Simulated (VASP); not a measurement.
# A VASP study of Mg3Sb2 (PBE): structure first, properties next, part 2 of 5

How well does PBE reproduce what experiment finds for Mg3Sb2? The cell is relaxed first, and properties follow on it. The start is a cell from a database of measured crystal structures.

VASP 6.6.1; PBE; plane waves and PAW (Mg, Sb).

So far, gap on the k-mesh (eV): step 2 (full relaxation (PBE)) 0.199; step 3 (second relaxation) 0.199.

The database entry behind the starting cell differs from later determinations by our own check (about 0.5 % long), so it need not match the best structure at ambient conditions.

## 4. Density, ELF and potential (PBE)

The relaxed cell gets a fresh self-consistent run, on a basis set for its own volume, to fix the density and to check the remaining stress.

File INCAR:

```
SYSTEM = Mg3Sb2
PREC = Accurate
ENCUT = 400
EDIFF = 1E-06
NELM = 100
ISMEAR = 1
SIGMA = 0.2
LREAL = .FALSE.
ALGO = Normal
GGA = PE
NBANDS = 14
LORBIT = 11
LWAVE = .FALSE.
LCHARG = .TRUE.
ISIF = 2
LELF = .TRUE.
LVHAR = .TRUE.
```

File POSCAR:

```
Mg3Sb2
1.0
    4.5956813951      0.0000000000      0.0000000000
   -2.2978406976      3.9799768358      0.0000000000
    0.0000000000      0.0000000000      7.2745465462
Mg Sb
3 2
Direct
    0.3333333333      0.6666666667      0.6322484047
    0.6666666667      0.3333333333      0.3677515953
    0.0000000000      0.0000000000      0.0000000000
    0.3333333333      0.6666666667      0.2255590137
    0.6666666667      0.3333333333      0.7744409863
```

File KPOINTS:

```
Automatic mesh
0
Gamma
6 6 3
0 0 0
```

The projector-augmented-wave data sets are Mg and Sb (PBE family, release 64).

The run is started by

```bash
$ mpirun -np 4 vasp_std
```

The program printed:

```text
[banner, memory and clock lines left out]
running    4 mpi-ranks, on    1 nodes
 distrk:  each k-point on    4 cores,    1 groups
 distr:  one band on    1 cores,    4 groups

 POSCAR found type information on POSCAR MgSb
 POSCAR found :  2 types and       5 ions
 LDA part: xc-table for (Slater+PW92), standard interpolation
|                                                                             |
|           W    W    AA    RRRRR   N    N  II  N    N   GGGG   !!!           |
|           W    W   A  A   R    R  NN   N  II  NN   N  G    G  !!!           |
|           W    W  A    A  R    R  N N  N  II  N N  N  G       !!!           |
|           W WW W  AAAAAA  RRRRR   N  N N  II  N  N N  G  GGG   !            |
|           WW  WW  A    A  R   R   N   NN  II  N   NN  G    G                |
|           W    W  A    A  R    R  N    N  II  N    N   GGGG   !!!           |
|                                                                             |
|     The number of bands has been changed from the values supplied in        |
|     The orbitals not found in the WAVECAR file will be initialized with     |
|     random numbers, which is usually adequate. For correlated               |
|     calculations, however, you should redo the groundstate calculation.     |
|     I found NBANDS = 14. Now, NBANDS = 16.                                  |
|                                                                             |

 POSCAR, INCAR and KPOINTS ok, starting setup
 FFT: planning ... GRIDC
 FFT: planning ... GRID_SOFT
 FFT: planning ... GRID
 WAVECAR not read
 entering main loop
       N       E                     dE             d eps       ncg     rms          rms(c)
DAV:   1     0.362325044065E+02    0.36233E+02   -0.43985E+03   544   0.611E+02
DAV:   2    -0.125582163954E+02   -0.48791E+02   -0.44020E+02   688   0.102E+02
DAV:   3    -0.151910864889E+02   -0.26329E+01   -0.26168E+01   728   0.249E+01
DAV:   4    -0.152198313553E+02   -0.28745E-01   -0.28743E-01   656   0.323E+00
DAV:   5    -0.152203709686E+02   -0.53961E-03   -0.53961E-03   760   0.474E-01    0.437E+00
DAV:   6    -0.147195602155E+02    0.50081E+00   -0.52510E-01   672   0.289E+00    0.261E+00
DAV:   7    -0.146167632902E+02    0.10280E+00   -0.39556E-01   736   0.255E+00    0.105E+00
DAV:   8    -0.146159745729E+02    0.78872E-03   -0.22929E-02   584   0.766E-01    0.603E-02
DAV:   9    -0.146158933723E+02    0.81201E-04   -0.63588E-04   720   0.162E-01    0.549E-02
DAV:  10    -0.146159484535E+02   -0.55081E-04   -0.83830E-05   648   0.494E-02    0.177E-02
DAV:  11    -0.146159718835E+02   -0.23430E-04   -0.36193E-05   608   0.283E-02    0.894E-03
DAV:  12    -0.146159721065E+02   -0.22295E-06   -0.62672E-06   744   0.111E-02
   1 F= -.14615972E+02 E0= -.14616681E+02  d E =0.212781E-02
```

Wall time 4.8 s (4 MPI ranks of Intel Xeon Platinum 8488C (Sapphire Rapids), shared host); peak memory 0.52 GiB; 17 s of CPU time.

From OUTCAR (step 4):

```text
The static configuration has the point symmetry D_3d.

 Found     17 irreducible k-points:

   k-points           NKPTS =     17   k-points in BZ     NKDIM =     17   number of bands    NBANDS=     16

   NELECT =      16.0000    total number of electrons

 E-fermi :   4.4132

 k-point     1 :       0.0000    0.0000    0.0000
  band No.  band energies     occupation
    ...
      4       3.2745      2.00000
      5       3.2745      2.00000
      6       3.9663      2.00697
      7       3.9663      2.00697
      8       4.3555      1.46674
      9       5.3628     -0.00000
     10       5.5339     -0.00000
     11       7.3821     -0.00000
     12       7.3821     -0.00000
     13       8.1686     -0.00000
    ...

 k-point     2 :       0.1667    0.0000    0.0000
  band No.  band energies     occupation
    ...
      4       1.8921      2.00000
      5       2.6713      2.00000
      6       2.8320      2.00000
      7       3.9187      2.00262
      8       4.0811      2.04057
      9       5.9717     -0.00000
     10       6.4785     -0.00000
     11       7.2397     -0.00000
     12       7.6862     -0.00000
     13       7.6869     -0.00000
    ...

  Total        0.0202450      0.0202450      0.0028907     -0.0000000     -0.0000000      0.0000000
  in kB        0.2437768      0.2437768      0.0348078     -0.0000000     -0.0000000      0.0000000
  external PRESSURE =       0.1741205 kB  Pullay stress =       0.0000000 kB

 POSITION                                       TOTAL-FORCE (eV/Angst)
 -----------------------------------------------------------------------------------
     -0.00000      2.65332      4.59932         0.000000     -0.000000     -0.002241
      2.29784      1.32666      2.67523        -0.000000      0.000000      0.002241
      0.00000      0.00000      0.00000         0.000000      0.000000      0.000000
     -0.00000      2.65332      1.64084         0.000000     -0.000000      0.002616
      2.29784      1.32666      5.63371         0.000000     -0.000000     -0.002616
 -----------------------------------------------------------------------------------
    total drift:                               -0.000000      0.000000     -0.000000

  FREE ENERGIE OF THE ION-ELECTRON SYSTEM (eV)
  ---------------------------------------------------
  free  energy   TOTEN  =       -14.6159721065 eV

  energy  without entropy=      -14.6180999169  energy(sigma->0) =      -14.61668138

[... 8 parts as in an earlier step ...]

[... 5 further parts left out ...]
```

Numbers from this step:

```
electronic steps  : 12
bands             : 16
pressure          : 0.01741 GPa
gap on the k-mesh : 0.1988 eV
```

Valence electrons inside each PAW sphere by angular momentum. Sphere charges, by row:

| atom | s (e) | p (e) | d (e) | tot (e) |
| --- | --- | --- | --- | --- |
| Mg1 | 0.182 | 0.13 | 0.022 | 0.334 |
| Mg2 | 0.182 | 0.13 | 0.022 | 0.334 |
| Mg3 | 0.15 | 0.097 | 0.018 | 0.265 |
| Sb4 | 1.119 | 1.407 | 0.011 | 2.538 |
| Sb5 | 1.119 | 1.407 | 0.011 | 2.538 |

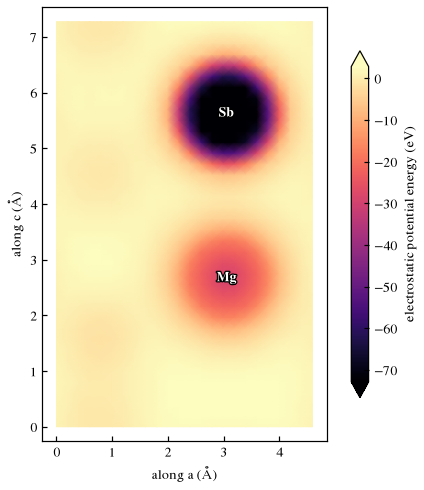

Electrostatic potential energy in the ac plane at fractional y = 0.333, with atoms of Mg and Sb within 0.2 Å of it. With pseudopotentials it is smooth inside the atoms' cores, unlike the true potential.

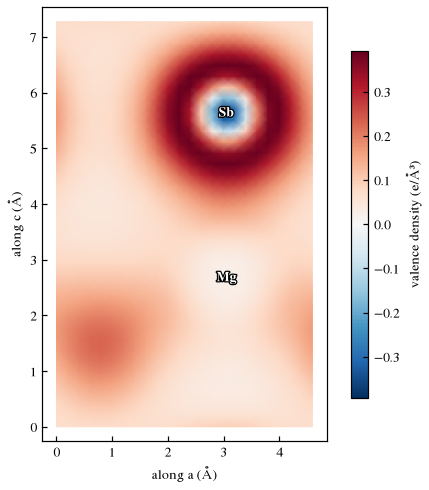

Valence density in the ac plane at fractional y = 0.333, with atoms of Mg and Sb within 0.2 Å of it. It is the smooth field of the valence electrons, not physical close to the nuclei.

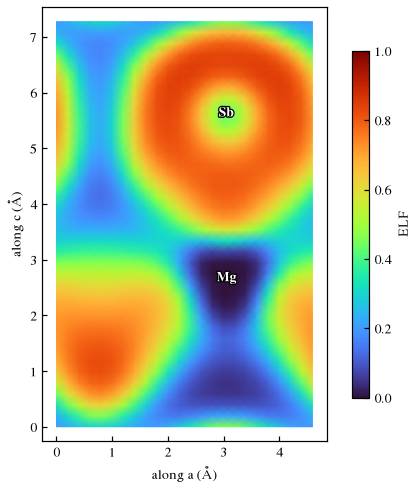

ELF in the ac plane at fractional y = 0.333, with atoms of Mg and Sb within 0.2 Å of it. It is the smooth field of the valence electrons, not physical close to the nuclei.

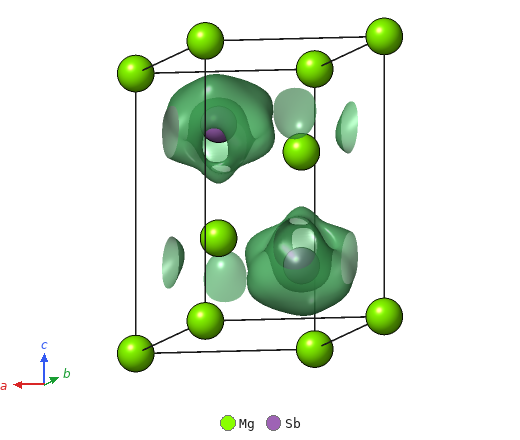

Surface of ELF = 0.79.

In this run the pressure is 0.02 GPa, small enough to go on.

## 5. Band structure (PBE)

Levels along the symmetry lines show where the bands peak and cross; KPOINTS_OPT computes them in the converged potential.

File INCAR:

```
SYSTEM = Mg3Sb2
PREC = Accurate
ENCUT = 400
EDIFF = 1E-06
NELM = 100
ISMEAR = 1
SIGMA = 0.2
LREAL = .FALSE.
ALGO = Normal
GGA = PE
NBANDS = 23
LORBIT = 11
LWAVE = .FALSE.
LCHARG = .FALSE.
KPAR = 4
```

POSCAR is that of step 4.

KPOINTS is that of step 4.

File KPOINTS_OPT:

```
Line mode
16
Line-mode
Reciprocal
  0.00000000   0.00000000   0.00000000 GAMMA
  0.50000000   0.00000000   0.00000000 M

  0.50000000   0.00000000   0.00000000 M
  0.33333333   0.33333333   0.00000000 K

  0.33333333   0.33333333   0.00000000 K
  0.00000000   0.00000000   0.00000000 GAMMA

  0.00000000   0.00000000   0.00000000 GAMMA
  0.00000000   0.00000000   0.50000000 A

  0.00000000   0.00000000   0.50000000 A
  0.50000000   0.00000000   0.50000000 L

  0.50000000   0.00000000   0.50000000 L
  0.33333333   0.33333333   0.50000000 H

  0.33333333   0.33333333   0.50000000 H
  0.00000000   0.00000000   0.50000000 A

  0.50000000   0.00000000   0.50000000 L
  0.50000000   0.00000000   0.00000000 M

  0.33333333   0.33333333   0.00000000 K
  0.33333333   0.33333333   0.50000000 H
```

The run is started by

```bash
$ mpirun -np 4 vasp_std
```

The program printed:

```text
[... set-up lines as in an earlier step ...]
 entering main loop
       N       E                     dE             d eps       ncg     rms          rms(c)
DAV:   1     0.320772187563E+02    0.32077E+02   -0.40010E+03   782   0.416E+02
DAV:   2    -0.126754395207E+02   -0.44753E+02   -0.40612E+02   929   0.804E+01
DAV:   3    -0.151959738747E+02   -0.25205E+01   -0.24978E+01   986   0.186E+01
DAV:   4    -0.152199531751E+02   -0.23979E-01   -0.23975E-01   859   0.217E+00
DAV:   5    -0.152203756332E+02   -0.42246E-03   -0.42246E-03   985   0.303E-01    0.437E+00
DAV:   6    -0.147186592108E+02    0.50172E+00   -0.33713E-01   859   0.201E+00    0.253E+00
DAV:   7    -0.146163990799E+02    0.10226E+00   -0.29810E-01   936   0.182E+00    0.104E+00
DAV:   8    -0.146158714252E+02    0.52765E-03   -0.21970E-02   845   0.567E-01    0.169E-01
DAV:   9    -0.146159076108E+02   -0.36186E-04   -0.59769E-04   978   0.120E-01    0.882E-02
DAV:  10    -0.146159501481E+02   -0.42537E-04   -0.86178E-05   901   0.370E-02    0.271E-02
DAV:  11    -0.146159710684E+02   -0.20920E-04   -0.28117E-05   929   0.192E-02    0.110E-02
DAV:  12    -0.146159718249E+02   -0.75658E-06   -0.32431E-06   915   0.684E-03
   1 F= -.14615972E+02 E0= -.14616681E+02  d E =0.212784E-02
 Start KPOINTS_OPT (optional k-point list driver)
k-point batch [1-17\144]
       N       E                     dE             ncg
DAV:   1     0.874416412457E+03   -0.24690E+04      782
DAV:   2     0.154548937957E+03   -0.71987E+03      937
DAV:   3     0.110015371501E+03   -0.44534E+02      980
DAV:   4     0.109578090814E+03   -0.43728E+00      887
DAV:   5     0.109571552410E+03   -0.65384E-02      943
DAV:   6     0.109571394191E+03   -0.15822E-03      887
DAV:   7     0.109571389295E+03   -0.48960E-05      939
DAV:   8     0.109571389155E+03   -0.14051E-06      605
[...]
k-point batch [137-144\144]
       N       E                     dE             ncg
DAV:   1     0.390376269963E+04   -0.29398E+04      368
DAV:   2     0.359833722773E+04   -0.30543E+03      462
DAV:   3     0.358189932927E+04   -0.16438E+02      466
DAV:   4     0.358174939864E+04   -0.14993E+00      466
DAV:   5     0.358174679928E+04   -0.25994E-02      473
DAV:   6     0.358174673292E+04   -0.66355E-04      466
DAV:   7     0.358174673086E+04   -0.20576E-05      409
DAV:   8     0.358174673081E+04   -0.57839E-07      338
```

It took 29 s on 4 MPI ranks; peak memory 0.91 GiB; 1.9 min of CPU time.

Parts of OUTCAR (step 5):

```text
   k-points           NKPTS =     17   k-points in BZ     NKDIM =     17   number of bands    NBANDS=     23

   NELECT =      16.0000    total number of electrons

 E-fermi :   4.4132

 k-point     1 :       0.0000    0.0000    0.0000
  band No.  band energies     occupation
    ...
      4       3.2743      2.00000
      5       3.2743      2.00000
      6       3.9661      2.00695
      7       3.9661      2.00695
      8       4.3553      1.46784
      9       5.3627     -0.00000
     10       5.5338     -0.00000
     11       7.3820     -0.00000
     12       7.3820     -0.00000
     13       8.1686     -0.00000
    ...

  Total        0.0232179      0.0232179      0.0056991     -0.0000000      0.0000000      0.0000000
  in kB        0.2795748      0.2795748      0.0686241     -0.0000000      0.0000000      0.0000000
  external PRESSURE =       0.2092579 kB  Pullay stress =       0.0000000 kB

 POSITION                                       TOTAL-FORCE (eV/Angst)
 -----------------------------------------------------------------------------------
     -0.00000      2.65332      4.59932        -0.000000      0.000000     -0.002235
      2.29784      1.32666      2.67523         0.000000     -0.000000      0.002235
      0.00000      0.00000      0.00000        -0.000000      0.000000      0.000000
     -0.00000      2.65332      1.64084        -0.000000      0.000000      0.002606
      2.29784      1.32666      5.63371        -0.000000      0.000000     -0.002606
 -----------------------------------------------------------------------------------
    total drift:                               -0.000000      0.000000     -0.000000

  FREE ENERGIE OF THE ION-ELECTRON SYSTEM (eV)
  ---------------------------------------------------
  free  energy   TOTEN  =       -14.6159718249 eV

  energy  without entropy=      -14.6180996654  energy(sigma->0) =      -14.61668111

[... 8 parts as in an earlier step ...]

[... 8 further parts left out ...]
```

Spin-orbit coupling is off here; with elements this heavy it splits and shifts levels by tenths of an eV or more.

This step gave:

```yaml
bands: 23
pressure: 0.02093 GPa
least_gap_on_mesh_and_path: 0.1989 eV
least_direct_gap_on_mesh_and_path: 1.007 eV
```

Electronic bands along the path, in eV, zero at the valence-band top; v1 is the highest filled band, c1 the lowest empty one:

| point | v4 | v3 | v2 | v1 | c1 | c2 | c3 | c4 |
| --- | --- | --- | --- | --- | --- | --- | --- | --- |
| Γ | -1.08 | -0.39 | -0.39 | 0.00 | 1.01 | 1.18 | 3.03 | 3.03 |
| M | -3.21 | -2.27 | -2.19 | -0.88 | 0.36 | 1.92 | 2.14 | 2.78 |
| K | -3.57 | -2.54 | -2.54 | -2.48 | 0.25 | 4.12 | 4.15 | 4.15 |
| Γ | -1.08 | -0.39 | -0.39 | 0.00 | 1.01 | 1.18 | 3.03 | 3.03 |
| A | -0.77 | -0.77 | -0.72 | -0.72 | 1.74 | 1.79 | 2.68 | 2.68 |
| L | -1.83 | -1.67 | -1.61 | -1.51 | 0.42 | 1.31 | 1.70 | 2.19 |
| H | -3.96 | -3.27 | -0.98 | -0.98 | 1.74 | 1.74 | 2.49 | 2.52 |
| A | -0.77 | -0.77 | -0.72 | -0.72 | 1.74 | 1.79 | 2.68 | 2.68 |
| jump to L | -1.83 | -1.67 | -1.61 | -1.51 | 0.42 | 1.31 | 1.70 | 2.19 |
| M | -3.21 | -2.27 | -2.19 | -0.88 | 0.36 | 1.92 | 2.14 | 2.78 |
| jump to K | -3.57 | -2.54 | -2.54 | -2.48 | 0.25 | 4.12 | 4.15 | 4.15 |
| H | -3.96 | -3.27 | -0.98 | -0.98 | 1.74 | 1.74 | 2.49 | 2.52 |

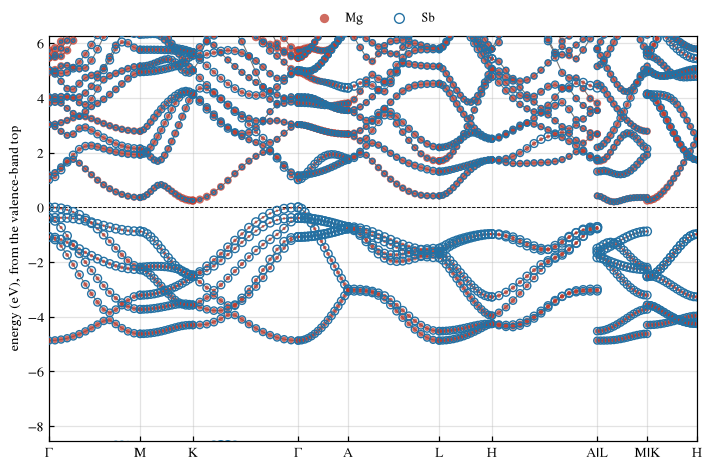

Electronic bands along the path; dots are coloured as in the legend, and their area grows with the weight.

The path finds the gap of the mesh within 0.02 eV, so the mesh comes close to both band edges.

## 6. Density of states (PBE)

Here the states are counted by energy and projected on the atoms. The mesh is finer than in the run before.

Changes to INCAR since step 5:

```diff
@@ -5,3 +5,3 @@
 NELM = 100
-ISMEAR = 1
+ISMEAR = -5
 SIGMA = 0.2
@@ -15 +15,2 @@
 KPAR = 4
+NEDOS = 2001
```

POSCAR is that of step 5.

File KPOINTS:

```
Automatic mesh
0
Gamma
8 8 5
0 0 0
```

The run is started by

```bash
$ mpirun -np 4 vasp_std
```

The program printed:

```text
[... set-up lines as in an earlier step ...]
 entering main loop
       N       E                     dE             d eps       ncg     rms          rms(c)
DAV:   1     0.307768236065E+02    0.30777E+02   -0.41300E+03  1840   0.422E+02
DAV:   2    -0.126647345382E+02   -0.43442E+02   -0.39780E+02  2232   0.798E+01
DAV:   3    -0.152115248818E+02   -0.25468E+01   -0.25233E+01  2296   0.187E+01
DAV:   4    -0.152367712162E+02   -0.25246E-01   -0.25239E-01  2127   0.221E+00
DAV:   5    -0.152372110462E+02   -0.43983E-03   -0.43983E-03  2320   0.308E-01    0.436E+00
DAV:   6    -0.147449785730E+02    0.49223E+00   -0.33163E-01  2001   0.200E+00    0.252E+00
DAV:   7    -0.146453182600E+02    0.99660E-01   -0.28815E-01  2248   0.179E+00    0.104E+00
DAV:   8    -0.146448201327E+02    0.49813E-03   -0.20887E-02  2072   0.555E-01    0.148E-01
DAV:   9    -0.146448318426E+02   -0.11710E-04   -0.57844E-04  2232   0.116E-01    0.923E-02
DAV:  10    -0.146448738661E+02   -0.42024E-04   -0.75863E-05  2184   0.345E-02    0.329E-02
DAV:  11    -0.146448971026E+02   -0.23236E-04   -0.27539E-05  2141   0.189E-02    0.968E-03
DAV:  12    -0.146448982104E+02   -0.11078E-05   -0.26375E-06  2198   0.616E-03    0.700E-03
DAV:  13    -0.146448986715E+02   -0.46108E-06   -0.11624E-06  2092   0.351E-03
   1 F= -.14644899E+02 E0= -.14644899E+02  d E =0.000000E+00
```

The job ended after 12 s (4 MPI ranks; peak memory 0.92 GiB; 45 s of CPU time).

Parts of OUTCAR (step 6):

```text
   k-points           NKPTS =     40   k-points in BZ     NKDIM =     40   number of bands    NBANDS=     23

   NELECT =      16.0000    total number of electrons

 E-fermi :   4.3595

 k-point     1 :       0.0000    0.0000    0.0000
  band No.  band energies     occupation
    ...
      4       3.2693      2.00000
      5       3.2693      2.00000
      6       3.9605      2.00000
      7       3.9605      2.00000
      8       4.3503      2.00000
      9       5.3596      0.00000
     10       5.5316      0.00000
     11       7.3809      0.00000
     12       7.3809      0.00000
     13       8.1672      0.00000
    ...

  Total        0.0222484      0.0222484     -0.0029401     -0.0000000      0.0000000      0.0000000
  in kB        0.2679003      0.2679003     -0.0354021     -0.0000000      0.0000000      0.0000000
  external PRESSURE =       0.1667995 kB  Pullay stress =       0.0000000 kB

 POSITION                                       TOTAL-FORCE (eV/Angst)
 -----------------------------------------------------------------------------------
     -0.00000      2.65332      4.59932        -0.000000      0.000000     -0.006885
      2.29784      1.32666      2.67523         0.000000     -0.000000      0.006885
      0.00000      0.00000      0.00000         0.000000      0.000000     -0.000000
     -0.00000      2.65332      1.64084        -0.000000      0.000000     -0.005614
      2.29784      1.32666      5.63371         0.000000     -0.000000      0.005614
 -----------------------------------------------------------------------------------
    total drift:                               -0.000000      0.000000     -0.000000

  FREE ENERGIE OF THE ION-ELECTRON SYSTEM (eV)
  ---------------------------------------------------
  free  energy   TOTEN  =       -14.6448986715 eV

  energy  without entropy=      -14.6448986715  energy(sigma->0) =      -14.64489867

[... 6 parts as in an earlier step ...]

[... 10 further parts left out ...]
```

Numbers from this step:

```
electronic steps               : 13
irreducible k points           : 40
free energy (TOTEN)            : -14.64 eV
Fermi energy                   : 4.359 eV
pressure                       : 0.01668 GPa
conduction bottom at k         : 0, 0.375, 0.4
gap on the k-mesh              : 0.1890 eV
least direct gap on the k-mesh : 1.009 eV
```

The density of states has structure finer than the step of the table below, so its rows give means over 1 eV, whole bins alone (the curve runs from -12.0 to 4.26 eV). Peaks (eV: height): total -8.8: 7.60, -1.1: 5.28, 2.7: 4.47, 3.2: 4.83; Sb p -4.3: 0.729, -1.1: 1.64, 3.2: 0.354; Mg s -4.3: 0.330, 0.9: 0.266, 2.2: 0.243, 2.7: 0.255; Mg p -1.1: 0.169, 2.7: 0.23, 3.1: 0.341, 3.9: 0.236; Sb s -8.8: 4.23.

States under -12.0 eV and over 4.3 eV are left out. Density of states against energy, zero at the valence-band top; means over each step; values in states/eV/cell:

| energy (eV) | total | Sb p | Mg s | Mg p | Sb s |
| --- | --- | --- | --- | --- | --- |
| -11 | 0 | 0 | 0 | 0 | 0 |
| -10 | 0.704 | 0.00153 | 0.0205 | 0.00286 | 0.317 |
| -9 | 3.29 | 0.00714 | 0.0340 | 0.0285 | 1.72 |
| -8 | 0 | 0 | 0 | 0 | 0 |
| -7 | 0 | 0 | 0 | 0 | 0 |
| -6 | 0 | 0 | 0 | 0 | 0 |
| -5 | 0.459 | 0.0747 | 0.0413 | 0.00410 | 0.00525 |
| -4 | 2.99 | 0.515 | 0.219 | 0.0471 | 0.0798 |
| -3 | 2.22 | 0.449 | 0.105 | 0.0613 | 0.0558 |
| -2 | 3.19 | 0.795 | 0.0660 | 0.117 | 0.0357 |
| -1 | 2.96 | 0.907 | 0.0265 | 0.0920 | 0.0218 |
| 0 | 0.252 | 0.0606 | 0.0170 | 0.00524 | 0.00402 |
| 1 | 1.58 | 0.0929 | 0.212 | 0.0547 | 0.0455 |
| 2 | 2.71 | 0.150 | 0.185 | 0.121 | 0.129 |
| 3 | 3.61 | 0.260 | 0.166 | 0.223 | 0.0845 |

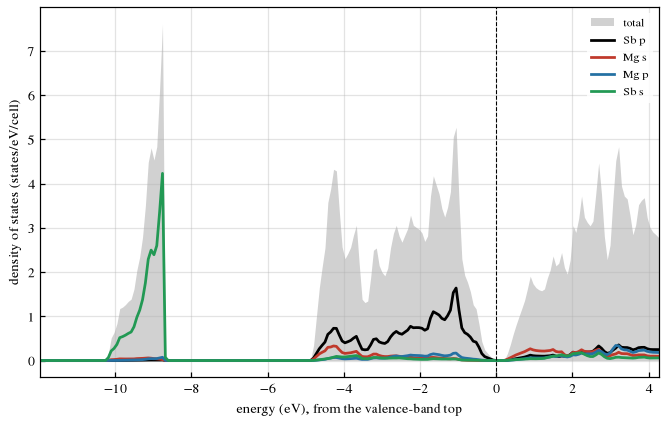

Density of states, plotted against energy.

The gap on this mesh is 0.19 eV. In the top eV of the valence band the largest shares in the PAW spheres are Sb p 33 %. The rest lies in smaller channels or between the spheres.

(Part 2 of 5 ends here.)

[Lines on the potential files, build, host, timing and source positions are cut from VASP's logs without a mark.]

[Logs are printed without paths, hosts, clocks, repeated set-up lines and the standing remarks that a program may print on its own settings, such as how far it seeks lower states.]

[Hosts, paths, dates, database ids (printed as entryN), source tags and the programs' standing remarks are cut or masked in the printed files.]

[A measured line is paired with the nearest computed mode of its activity, which favours agreement.]

[In band tables of VASP the shares of atoms and orbitals are scaled to a sum of 1 inside the atoms' spheres.]
